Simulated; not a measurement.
# Fermi surface of ZrAg2 (space group I4/mmm, No. 139)

```
CELL_PARAMETERS angstrom
-1.77167 1.77167 4.50492
1.77167 -1.77167 4.50492
1.77167 1.77167 -4.50492
ATOMIC_POSITIONS crystal
Zr 0.00000 0.00000 0.00000
Ag 0.67249 0.67249 0.00000
Ag 0.32751 0.32751 0.00000
```

These are results of DFT LDA, scalar-relativistic, plane waves, PAW; levels and slopes on a dense k mesh at the converged density, not measurements. No spin polarisation. Mesh 24×24×24, interpolated with the band slopes. Unrelaxed database geometry (residual pressure −7 GPa). The cell comes from a database of computed structures, not from a measurement.

Part 1: The sheets

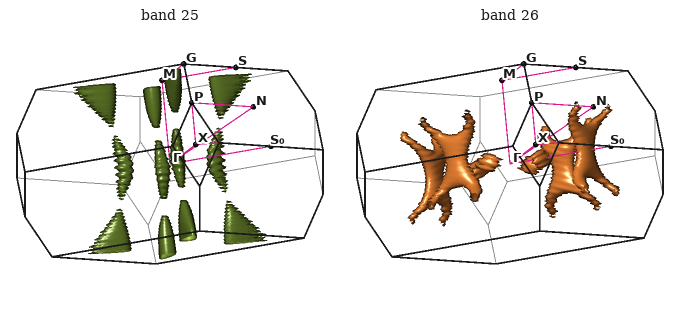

Fermi surface of this crystal. Each panel holds one band. The brighter face of a sheet looks towards empty states.

> Describe the Fermi surface sheet by sheet.

Two bands cross the Fermi level; this is a three-dimensional metal.

Band 25: four hole pockets on the G–M line (each 0.37 % of the zone) and four hole pockets on the Γ–X line (each 0.13 % of the zone).
Band 26: four electron pockets on the S₀–Γ line, no more than about three mesh steps wide (each 0.05 % of the zone) and two open electron tubes parallel to Γ–M.
A pocket cut by a face of the zone is counted once with the part on the opposite face.
The shape of the surface of all these bands changes its kind within 0.03 eV of this level, so small parts may appear, vanish, join or separate.

> What does the calculation give for N(E_F) and the Drude plasma frequency?

The density of states at the Fermi level is 1.8 states/eV per primitive cell. The intraband plasma frequencies along the cartesian axes x, y and z of the cell as given are 2.3, 2.3 and 1.4 eV.

Part 2: Speeds

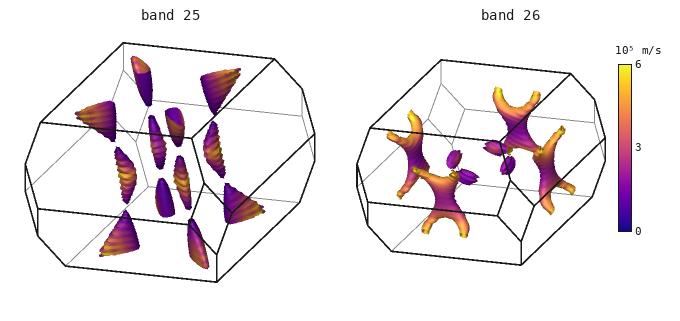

Fermi surface of this crystal, coloured by the Fermi speed.

> How fast are the electrons on each sheet?

Band 25: 1.1 to 5.2 × 10⁵ m/s over most of the sheet, 2.2 × 10⁵ m/s on average over states. Band 26: 1.6 to 5.4 × 10⁵ m/s over most of the sheet, 3.2 × 10⁵ m/s on average over states.

> Which of these bands adds most to the density of states at the Fermi level?

Band 25, with 1.1 of 1.8 states/eV per cell.

Part 3: Cuts and bands

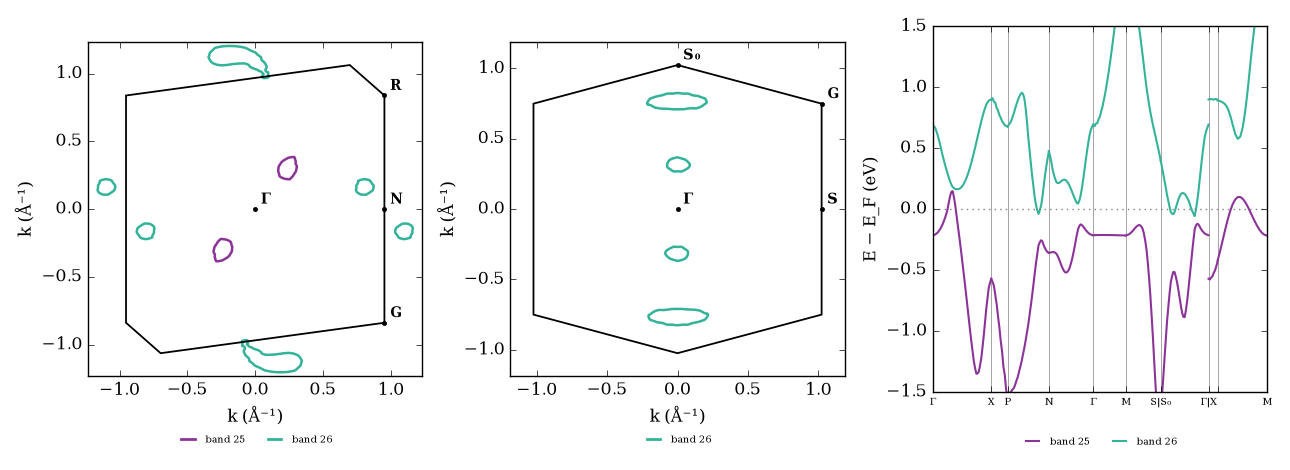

This crystal: cuts through the Fermi surface in the plane through Γ, N and R and the plane through Γ, S and G, and the bands that cross the Fermi level.

> For each band, read its level at the labelled points (eV from the Fermi level).

```csv
band,Γ,M,X,P,N
band 25,−0.21,−0.22,−0.57,below,−0.36
band 26,+0.69,above,+0.90,+0.68,+0.47
```

Negative values are filled states; "above" and "below" lie outside the plotted window.

Spin-orbit coupling is left out; with Zr and Ag it can split, shift or remove sheets. The mesh is coarse (steps of 0.10 Å⁻¹). Necks and pockets thinner than about two mesh steps aren't resolved, so separate pockets may in truth be joined.

The run (self-consistency and the dense mesh) took 88 s on 1 thread of AMD EPYC 7R43 64-Core Processor (Zen 3), with other jobs on the host, peak memory 1.1 GiB.
